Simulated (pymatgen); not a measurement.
# X-ray and neutron powder patterns of SrMnO₃

SrMnO₃ (space group Pmmm, No. 47), a = 3.843 Å, b = 3.903 Å and c = 7.722 Å (computed by DFT). Both patterns were computed from this one structure by kinematic theory, for X-rays of 0.8266 Å and neutrons of 1 Å (nuclear scattering alone). The axis d doesn’t depend on the wavelength, so lines of the same planes stand at the same place.

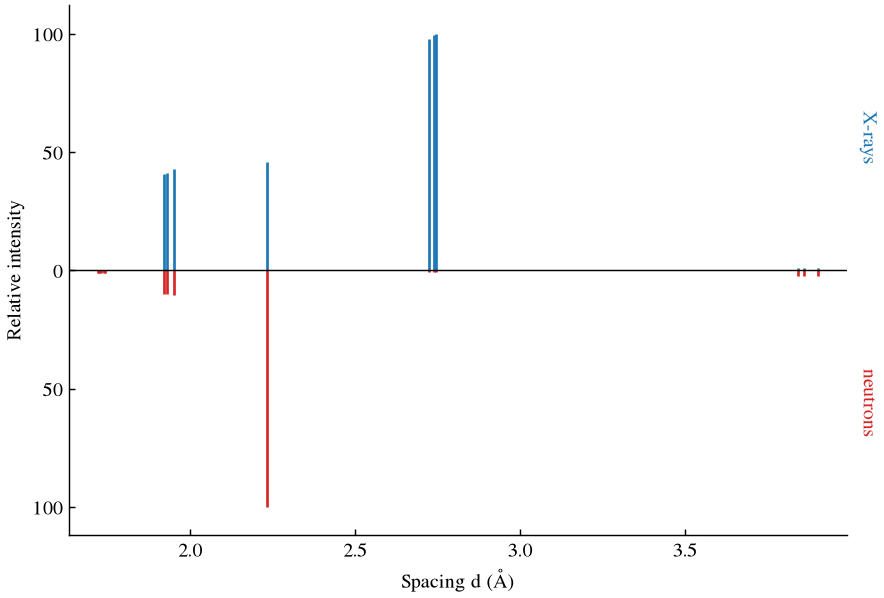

In the range that both cover, (012) (d = 2.745 Å) is the strongest line with X-rays and (112) (d = 2.234 Å) with neutrons. (112) goes from 46 % with X-rays to 100 % with neutrons. (012) goes from 100 % with X-rays to 1 % with neutrons. X-rays scatter from electrons, so Sr with 38 of them outweighs O with 8, and the atoms' scattering falls off towards small d. Neutrons scatter from nuclei, without such a fall-off, and with scattering lengths that have nothing to do with the number of electrons: 7.0 fm for Sr, −3.7 fm for Mn and 5.8 fm for O. The negative sign of Mn means a phase opposite to that of the other nuclei. Both patterns are scaled to their strongest line in the range shown; lines under about 1 % are missing. Whether SrMnO₃ takes this structure at room conditions isn't tested here.

What the underlying runs cost (pymatgen, SrMnO3), all on 1 thread of Arm Neoverse V2, shared host:

| run | wall time |
| --- | --- |
| X-ray powder pattern | 1.4 s |
| neutron powder pattern | 1.3 s |
